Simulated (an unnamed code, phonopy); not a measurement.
## RbCl: gap against volume, fitted and tested on a withheld row

The database entry behind the starting cell differs from later determinations by our own check (about 0.5 % short), so it need not match the best structure at ambient conditions.

System: RbCl, 1 Rb and 1 Cl in the cell, space group Fm-3m. From the study “Grüneisen parameters and expansion of RbCl (Fm-3m)”.

Method: DFT LDA, scalar-relativistic, plane waves, PAW (unnamed code). Settings shared by all rows: cutoff 420 eV.

Results; the value marked ? is withheld:

```tsv
volume (Å³/atom)	gap (eV)
31.445	4.954
31.931	4.901
32.417	4.850
32.904	?
33.39	4.752
34.038	4.690
```

**Question.** What gap should the row at volume = 32.904 Å³/atom hold? Fit a suitable law to the other rows.

**Law.** While the same band edges bound the gap, it moves smoothly with the deformation; a parabola in u = ln(V/32.904) holds the slope and its change. In symbols, E_g = c0 + c1 u + c2 u², with gap in eV.

**Fit.** Least squares on 5 rows gives c0 = 4.80016, c1 = -3.31071 and c2 = 1.76682.

```tsv
volume (Å³/atom)	u	computed	fit	computed − fit
31.445	-0.045354	4.954	4.9539	0.0001
31.931	-0.030017	4.901	4.9011	-0.0001
32.417	-0.014911	4.850	4.8499	0.0001
33.39	0.014662	4.752	4.7520	0.0000
34.038	0.033883	4.690	4.6900	0.0000
```

The slope at u = 0 is -3.31 eV per unit of ln V, the volume deformation potential of the gap.

**Prediction.** At volume = 32.904 Å³/atom, u = 0, so the law predicts 4.8002 eV. The computed value is 4.800 eV, within one unit of its last digit of the prediction. The row lies between fitted rows, so this is an interpolation. The miss is of the size of the rounding of the printed values.

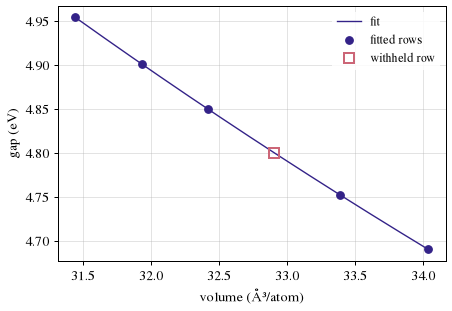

The rows, the fitted law and the withheld row.

Wall times in the study that this comes from, which may hold more runs than are used here (unnamed code, LDA, RbCl, 2 atoms, cutoff 420 eV), all on 4 threads of Arm Neoverse V2, shared host:

| run | k-mesh | q-mesh | runs | wall time |
| --- | --- | --- | --- | --- |
| SCF | 6×6×6 | – | 1 | 0.33 s |
| cell relaxation | 6×6×6 | – | 1 | 1.4 s |
| cell relaxation | 8×8×8 | – | 1 | 0.85 s |
| DFPT phonons | 8×8×8 | 4×4×4 | 6 | 56 to 65 s each |
| SCF | 8×8×8 | – | 5 | 0.42 to 0.45 s each |

[Logs are printed without paths, hosts, clocks, repeated set-up lines and the standing remarks that a program may print on its own settings, such as how far it seeks lower states.]

[Hosts, paths, dates, database ids (printed as entryN), source tags and the programs' standing remarks are cut or masked in the printed files.]

[A step with changed settings may run another functional than the one named; its input shows which.]
